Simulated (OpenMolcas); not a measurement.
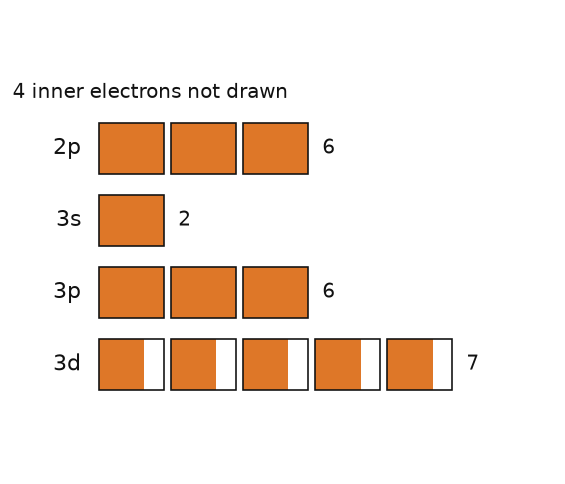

*The outer shells of the leading configuration of the lowest level: a box for each of the 2l + 1 orbitals, shaded by the share of the shell that is filled, with the electron count at the right.*

**Run report: Co²⁺, multiconfigurational calculation**

Co²⁺, among 6 point charges of −0.8 e at 1.65 Å, octahedron (Oh), whose field is part of the energies. Computed at this level: state-averaged CASSCF, active space 7 electrons in the shell 3d, basis ANO-RCC-VDZP, DKH2 scalar Hamiltonian, spin-orbit coupling by RASSI with atomic mean-field integrals (OpenMolcas).

### Input file
```
&GATEWAY
Coord
1

Co 0.0 0.0 0.0
Basis=ANO-RCC-VDZP
Group=XYZ
NoMove
AngMom=0.0 0.0 0.0
AMFI
XField
3 Angstrom 0
1.650000 0.000000 0.000000 -0.800000
0.000000 1.650000 0.000000 -0.800000
0.000000 0.000000 1.650000 -0.800000
&SEWARD
&RASSCF
FileOrb=start.orb
Symmetry=1
Spin=4
nActEl=7 0 0
Inactive=3 6
Ras2=5 0
CIRoot=10 10 1
SDav=10
CIMx=300
Iter=120 100
PrWF=0.3
OrbListing=Nothing
MaxOrb=0
>>> COPY $Project.JobIph JOB001
&RASSCF
FileOrb=start.orb
Symmetry=1
Spin=2
nActEl=7 0 0
Inactive=3 6
Ras2=5 0
CIRoot=40 40 1
SDav=40
CIMx=300
Iter=120 100
PrWF=0.3
OrbListing=Nothing
MaxOrb=0
>>> COPY $Project.JobIph JOB002
&RASSI
NrOfJobIphs=2 10 40
1 2 3 4 5 6 7 8 9 10
1 2 3 4 5 6 7 8 9 10 11 12 13 14 15 16 17 18 19 20 21 22 23 24 25 26 27
28 29 30 31 32 33 34 35 36 37 38 39 40
IphNames
JOB001
JOB002
EJob
SpinOrbit
DIPRint=1.0
SOCoupling=1000.0
Subsets=2
Property=9
'ANGMOM' 1 'ANGMOM' 2 'ANGMOM' 3 'MLTPL  1' 1 'MLTPL  1' 2 'MLTPL  1' 3
'AMFI' 1 'AMFI' 2 'AMFI' 3
SOProperty=3
'ANGMOM' 1 'ANGMOM' 2 'ANGMOM' 3
```

The file start.orb holds starting orbitals from an earlier step. A driver script formed the levels outside the program, from RASSI's spin-orbit matrix and the active-space energies, averaged over the components of each term or state.

Run as:
```bash
OMP_NUM_THREADS=1 MOLCAS_MEM=1689 MOLCAS_PROJECT=a pymolcas a.inp > a.log  # once for each step of the input, in one work folder
```

### Log (extracts)
```
--- SEWARD ---
Basis set label: CO.ANO-RCC...5S4P2D1F.

      Electronic valence basis set:
      ------------------
      Associated Effective Charge  27.000000 au
      Associated Actual Charge     27.000000 au
      Nuclear Model: Point charge

      Shell  nPrim  nBasis  Cartesian Spherical Contaminant
         s      21       5        X
         p      15       4        X
         d      10       2                 X
         f       6       1                 X
                  Relativistic Douglas-Kroll-Hess integrals:
                    - DKH order of Hamiltonian: 2
                    - DKH order of Properties : 0
                  Atomic mean-field integrals
--- RASSCF ---
Wave function specifications:
      -----------------------------

      Number of closed shell electrons          18
      Number of electrons in active shells       7
      Max number of holes in RAS1 space          0
      Max nr of electrons in RAS3 space          0
      Number of inactive orbitals                9
      Number of active orbitals                  5
      Number of secondary orbitals              20
      Spin quantum number                      1.5
      State symmetry                             1
Orbital specifications:
      -----------------------

      Symmetry species                           1   2
                                                ag  au
      Frozen orbitals                            0   0
      Inactive orbitals                          3   6
      Active orbitals                            5   0
      RAS1 orbitals                              0   0
      RAS2 orbitals                              5   0
      RAS3 orbitals                              0   0
      Secondary orbitals                         7  13
      Deleted orbitals                           0   0
      Number of basis functions                 15  19
      Number of CSFs                            10
      Number of root(s) required                10
      Iter CI   SX   CI       RASSCF       Energy    max ROT     max BLB   max BLB  Level Ln srch  Step   QN
          iter iter root      energy       change     param      element    value   shift minimum  type update
 Nr of preliminary CI iterations:   1
      Total energies have been shifted. Add                -1000.00 au
        1   1    5    0  -394.02135563    0.00E+00  -8.24E-02    6  13 1  2.38E-01*  0.27   0.00    SX    NO
        2   1    6    0  -394.05315564   -3.18E-02* -4.23E-02    6  12 2  1.90E-01*  0.50   0.00    SX    NO
        3   1    5    0  -394.06759913   -1.44E-02* -2.64E-02    5  11 2 -9.75E-02*  0.35   0.00    SX    NO
        4   1    5    0  -394.07154384   -3.94E-03* -1.69E-02    6  12 2  6.61E-02*  0.44   0.00    SX    NO
        5   1    5    0  -394.07347101   -1.93E-03* -6.14E-03    6  12 2 -4.18E-02*  0.38   0.62    QN   YES
        6   1    4    0  -394.07469263   -1.22E-03* -2.62E-04    6  13 1  8.63E-04*  0.40   1.01    QN   YES
        7   1    4    0  -394.07469348   -8.46E-07*  1.17E-04    8  15 1  2.39E-04*  0.40   1.45    LS   YES
        8   1    4    0  -394.07469357   -8.95E-08*  5.42E-05    6  12 2  2.28E-04*  0.40   1.00    QN   YES
        9   1    4    0  -394.07469361   -4.32E-08* -8.52E-06    6  12 2  4.60E-05   0.40   1.18    QN   YES
       10   1    3    0  -394.07469361   -1.14E-09  -5.54E-07    6  12 2  2.99E-06   0.40   1.02    QN   YES
      Convergence after 10 iterations
       11   1    3    0  -394.07469361   -7.05E-12  -5.54E-07    6  12 2  4.47E-07   0.40   1.02    QN   YES
      Natural orbitals and occupation numbers for root  1
      sym 1:   1.008435   1.991565   1.000000   1.008435   1.991565
      Natural orbitals and occupation numbers for root  2
      sym 1:   1.972101   1.972101   1.027899   1.000000   1.027899
      Natural orbitals and occupation numbers for root  3
      sym 1:   1.968318   1.031682   1.000000   1.968318   1.031682
::    RASSCF root number  1 Total energy:  -1394.11353994
::    RASSCF root number  2 Total energy:  -1394.11353994
::    RASSCF root number  3 Total energy:  -1394.11353994
::    RASSCF root number  4 Total energy:  -1394.09563374
::    RASSCF root number  5 Total energy:  -1394.09563374
::    RASSCF root number  6 Total energy:  -1394.09563374
::    RASSCF root number  7 Total energy:  -1394.07384158
::    RASSCF root number  8 Total energy:  -1394.01519117
::    RASSCF root number  9 Total energy:  -1394.01519117
::    RASSCF root number 10 Total energy:  -1394.01519117
--- RASSCF ---
Wave function specifications:
      -----------------------------

      Number of closed shell electrons          18
      Number of electrons in active shells       7
      Max number of holes in RAS1 space          0
      Max nr of electrons in RAS3 space          0
      Number of inactive orbitals                9
      Number of active orbitals                  5
      Number of secondary orbitals              20
      Spin quantum number                      0.5
      State symmetry                             1
Orbital specifications:
      -----------------------

      Symmetry species                           1   2
                                                ag  au
      Frozen orbitals                            0   0
      Inactive orbitals                          3   6
      Active orbitals                            5   0
      RAS1 orbitals                              0   0
      RAS2 orbitals                              5   0
      RAS3 orbitals                              0   0
      Secondary orbitals                         7  13
      Deleted orbitals                           0   0
      Number of basis functions                 15  19
      Number of CSFs                            40
      Number of root(s) required                40
      Iter CI   SX   CI       RASSCF       Energy    max ROT     max BLB   max BLB  Level Ln srch  Step   QN
          iter iter root      energy       change     param      element    value   shift minimum  type update
 Nr of preliminary CI iterations:   1
      Total energies have been shifted. Add                -1000.00 au
        1   1    3    0  -393.95367753    0.00E+00  -5.56E-03    6  13 1 -1.59E-02*  0.40   0.00    SX    NO
        2   1    5    0  -393.95394686   -2.69E-04* -2.07E-03    4  10 2 -1.47E-02*  0.39   0.00    SX    NO
        3   1    5    0  -393.95400383   -5.70E-05*  1.78E-03    4  10 2  6.24E-03*  0.40   0.00    SX    NO
        4   1    5    0  -393.95402548   -2.17E-05*  1.06E-03    4  10 2 -4.94E-03*  0.39   0.00    SX    NO
        5   1    5    0  -393.95403454   -9.07E-06*  4.41E-04    4  10 2  3.06E-03*  0.39   0.60    QN   YES
        6   1    3    0  -393.95404158   -7.03E-06*  7.40E-06    6  13 1 -2.41E-05   0.39   1.00    QN   YES
        7   1    3    0  -393.95404158   -1.03E-09  -2.36E-06    4  10 2 -7.76E-06   0.39   1.30    QN   YES
      Convergence after  7 iterations
        8   1    3    0  -393.95404158   -7.30E-11  -2.36E-06    5  12 1  3.54E-07   0.39   1.30    QN   YES
      Natural orbitals and occupation numbers for root  1
      sym 1:   1.907455   1.850433   0.310930   1.871580   1.059603
      Natural orbitals and occupation numbers for root  2
      sym 1:   1.902545   1.845524   0.310930   1.881399   1.059603
      Natural orbitals and occupation numbers for root  3
      sym 1:   1.809928   1.808981   1.189803   1.133908   1.057380
::    RASSCF root number  1 Total energy:  -1394.03299058
::    RASSCF root number  2 Total energy:  -1394.03299058
::    RASSCF root number  3 Total energy:  -1394.02191946
::    RASSCF root number  4 Total energy:  -1394.02191946
::    RASSCF root number  5 Total energy:  -1394.02191946
::    RASSCF root number  6 Total energy:  -1394.02138242
::    RASSCF root number  7 Total energy:  -1394.02138242
::    RASSCF root number  8 Total energy:  -1394.02138242
::    RASSCF root number  9 Total energy:  -1394.01280740
::    RASSCF root number 10 Total energy:  -1393.99582015
::    RASSCF root number 11 Total energy:  -1393.99582015
::    RASSCF root number 12 Total energy:  -1393.99582015
::    RASSCF root number 13 Total energy:  -1393.98972431
::    RASSCF root number 14 Total energy:  -1393.98972431
::    RASSCF root number 15 Total energy:  -1393.98972431
::    RASSCF root number 16 Total energy:  -1393.98879406
::    RASSCF root number 17 Total energy:  -1393.98879406
::    RASSCF root number 18 Total energy:  -1393.98879406
::    RASSCF root number 19 Total energy:  -1393.98283380
::    RASSCF root number 20 Total energy:  -1393.98283380
::    RASSCF root number 21 Total energy:  -1393.97304643
::    RASSCF root number 22 Total energy:  -1393.97304643
::    RASSCF root number 23 Total energy:  -1393.97249098
::    RASSCF root number 24 Total energy:  -1393.97249098
::    RASSCF root number 25 Total energy:  -1393.97249098
::    RASSCF root number 26 Total energy:  -1393.97075714
::    RASSCF root number 27 Total energy:  -1393.97075714
::    RASSCF root number 28 Total energy:  -1393.97075714
::    RASSCF root number 29 Total energy:  -1393.90473784
::    RASSCF root number 30 Total energy:  -1393.90473784
--- RASSI ---
SPIN-FREE ENERGIES:
  (Shifted by EMIN (a.u.) =      -1394.1135399445)

 SF State       Relative EMIN(au)   Rel lowest level(eV)    D:o, cm**(-1)      L_eff

     1             0.0000000000        0.0000000000              0.0000         3.0
     2             0.0000000000        0.0000000000              0.0000         3.0
     3             0.0000000000        0.0000000000              0.0000         3.0
     4             0.0179062064        0.4872526994           3929.9581         3.0
     5             0.0179062064        0.4872526994           3929.9581         3.0
     6             0.0179062064        0.4872526994           3929.9581         3.0
     7             0.0396983647        1.0802475341           8712.7839         3.0
    11             0.0805493659        2.1918599073          17678.5424         4.0
    12             0.0805493659        2.1918599073          17678.5424         4.0
    13             0.0916204836        2.4931203666          20108.3719         4.2
    14             0.0916204836        2.4931203666          20108.3719         4.2
    15             0.0916204836        2.4931203666          20108.3719         4.2
    16             0.0921575268        2.5077340579          20226.2392         3.9
    17             0.0921575268        2.5077340579          20226.2392         3.9
    18             0.0921575268        2.5077340579          20226.2392         3.9
    10             0.0983487742        2.6762064802          21585.0610         1.0
     8             0.0983487742        2.6762064802          21585.0610         1.0
     9             0.0983487742        2.6762064802          21585.0610         1.0
    19             0.1007325493        2.7410723062          22108.2391         4.0
    20             0.1177197967        3.2033188568          25836.5090         2.8
    21             0.1177197967        3.2033188568          25836.5090         2.8
    22             0.1177197967        3.2033188568          25836.5090         2.8
    23             0.1238156364        3.3691951062          27174.3912         4.9
    24             0.1238156364        3.3691951062          27174.3912         4.9
    25             0.1238156364        3.3691951062          27174.3912         4.9
    26             0.1247458885        3.3945085556          27378.5579         4.5
    27             0.1247458885        3.3945085556          27378.5579         4.5
    28             0.1247458885        3.3945085556          27378.5579         4.5
    29             0.1307061459        3.5566954196          28686.6832         4.7
    30             0.1307061459        3.5566954196          28686.6832         4.7
    31             0.1404935135        3.8230232620          30834.7621         2.6
    32             0.1404935135        3.8230232620          30834.7621         2.6
    33             0.1410489633        3.8381378196          30956.6692         4.2
    34             0.1410489633        3.8381378196          30956.6692         4.2
    35             0.1410489633        3.8381378196          30956.6692         4.2
    36             0.1427828031        3.8853180037          31337.2031         2.9
    37             0.1427828031        3.8853180037          31337.2031         2.9
    38             0.1427828031        3.8853180037          31337.2031         2.9
    39             0.2088021080        5.6817948098          45826.7657         3.0
    40             0.2088021080        5.6817948098          45826.7657         3.0
Eigenvalues of complex Hamiltonian:
   -----------------------------------
  (Shifted by EMIN (a.u.) =      -1394.1135399445)

 SO State       Relative EMIN(au)   Rel lowest level(eV)    D:o, cm**(-1)     J-value

     1            -0.0032828083        0.0000000000              0.0000         3.5
     2            -0.0032828083        0.0000000000              0.0000         3.5
     3            -0.0016821647        0.0435557313            351.3007         3.0
     4            -0.0016821647        0.0435557313            351.3007         3.1
     5            -0.0016821647        0.0435557313            351.3007         3.4
     6            -0.0016821647        0.0435557313            351.3007         3.4
     7             0.0009973329        0.1164685754            939.3824         2.7
     8             0.0009973329        0.1164685754            939.3824         2.5
     9             0.0009973329        0.1164685754            939.3824         2.7
    10             0.0009973329        0.1164685754            939.3824         2.6
    11             0.0016468408        0.1341425855           1081.9329         2.3
    12             0.0016468408        0.1341425855           1081.9329         2.3
    13             0.0173172704        0.5605566978           4521.1947         2.9
    14             0.0173172704        0.5605566978           4521.1947         2.9
    15             0.0176910908        0.5707288693           4603.2388         2.8
    16             0.0176910908        0.5707288693           4603.2388         2.7
    17             0.0176910908        0.5707288693           4603.2388         2.6
    18             0.0176910908        0.5707288693           4603.2388         2.9
    19             0.0180856937        0.5814665611           4689.8441         2.7
    20             0.0180856937        0.5814665611           4689.8441         2.7
    21             0.0180856937        0.5814665611           4689.8441         2.5
    22             0.0180856937        0.5814665611           4689.8441         2.5
    23             0.0189435979        0.6048113246           4878.1323         2.5
    24             0.0189435979        0.6048113246           4878.1323         2.5
    25             0.0400179133        1.1782726600           9503.4099         2.5
    26             0.0400179133        1.1782726600           9503.4099         2.6
    27             0.0400179133        1.1782726600           9503.4099         2.6
    28             0.0400179133        1.1782726600           9503.4099         2.5
    29             0.0800846577        2.2685443169          18297.0439         3.1
    30             0.0800846577        2.2685443169          18297.0439         3.1
    31             0.0800846577        2.2685443169          18297.0439         3.6
    32             0.0800846577        2.2685443169          18297.0439         3.6
    33             0.0897103713        2.5304733283          20409.6438         4.1
    34             0.0897103713        2.5304733283          20409.6438         4.1
    35             0.0897103713        2.5304733281          20409.6438         3.1
    36             0.0897103713        2.5304733281          20409.6438         3.1
    37             0.0926671086        2.6109302500          21058.5726         3.4
    38             0.0926671086        2.6109302500          21058.5726         3.4
    39             0.0926847275        2.6114096835          21062.4395         2.9
    40             0.0926847275        2.6114096835          21062.4395         2.9
    41             0.0926847275        2.6114096833          21062.4395         3.3
Weights of the five most important spin-orbit-free states for each spin-orbit state.

 SO State  Total energy (au)           Spin-free states, spin, and weights
 -------------------------------------------------------------------------------------------------------
    1        -0.003283       1 1.5  0.3313    2 1.5  0.3313    3 1.5  0.3313    5 1.5  0.0016    6 1.5  0.0016
    2        -0.003283       2 1.5  0.3313    3 1.5  0.3313    1 1.5  0.3313    6 1.5  0.0016    5 1.5  0.0016
    3        -0.001682       3 1.5  0.5801    2 1.5  0.2527    1 1.5  0.1470    6 1.5  0.0066    4 1.5  0.0063
    4        -0.001682       3 1.5  0.4613    2 1.5  0.4357    1 1.5  0.0829    4 1.5  0.0066    6 1.5  0.0061
    5        -0.001682       1 1.5  0.5322    2 1.5  0.2621    3 1.5  0.1856    5 1.5  0.0065    6 1.5  0.0064
    6        -0.001682       1 1.5  0.5445    2 1.5  0.3560    3 1.5  0.0795    5 1.5  0.0066    4 1.5  0.0063
    7         0.000997       3 1.5  0.3839    1 1.5  0.2888    2 1.5  0.2883    5 1.5  0.0170    4 1.5  0.0105
    8         0.000997       1 1.5  0.3579    2 1.5  0.3493    3 1.5  0.2538    6 1.5  0.0158    4 1.5  0.0127
    9         0.000997       3 1.5  0.3570    2 1.5  0.3369    1 1.5  0.2671    6 1.5  0.0139    4 1.5  0.0126
   10         0.000997       1 1.5  0.3675    2 1.5  0.3069    3 1.5  0.2866    4 1.5  0.0136    5 1.5  0.0133
   11         0.001647       3 1.5  0.3311    1 1.5  0.3311    2 1.5  0.3311    6 1.5  0.0021    4 1.5  0.0021
   12         0.001647       3 1.5  0.3311    2 1.5  0.3311    1 1.5  0.3311    4 1.5  0.0021    5 1.5  0.0021
```

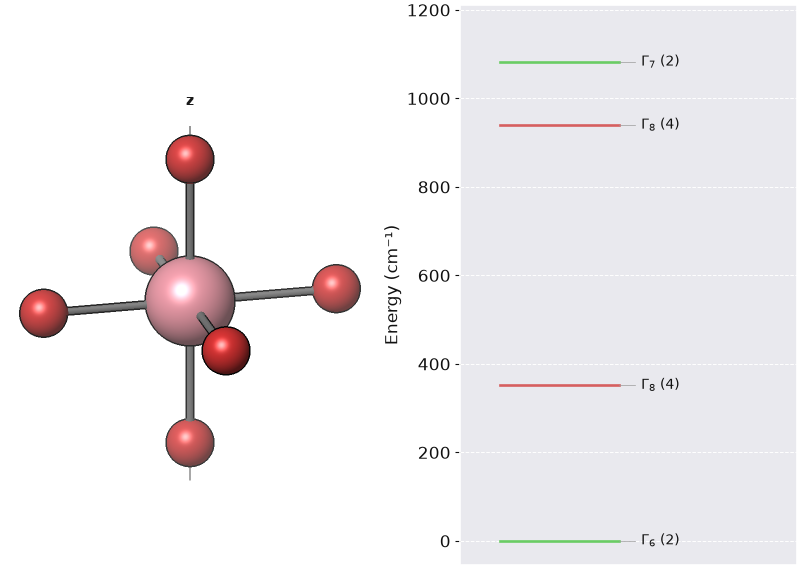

*Co²⁺ (3d⁷) among 6 point charges of −0.8 e at 1.65 Å, arranged as: octahedron (Oh), with its levels. Labels give the representation in O, Td, D4 or D3 as the site allows (double group for half-integer spin) where it could be assigned and, in brackets, the degeneracy; spin-free states, where drawn, share the zero of the spin-orbit levels.*

The ground level is Γ₆, a Kramers doublet, 100 % from states of spin multiplicity 4. Its principal g values are 4.60, 4.60 and 4.60, isotropic. The next level lies at 351 cm⁻¹ (Γ₈).

### Summary

- outcome: converged
- energy of the lowest spin-free term: −1394.11354 hartree
- energy of the lowest spin-orbit level: −1394.11682 hartree
- largest spread among components of a term: 0.0 cm⁻¹
- hardware: 1 thread of Intel Xeon (Granite Rapids), 192 GiB of memory available, shared host
- wall time: 11 s

### Notes

Without dynamic correlation the splittings between terms come out too large, often by 20 to 50 %. Limits: point charges lack covalency, field too small at true ligand charges; small active space favours high spin, ground spin may be wrong.
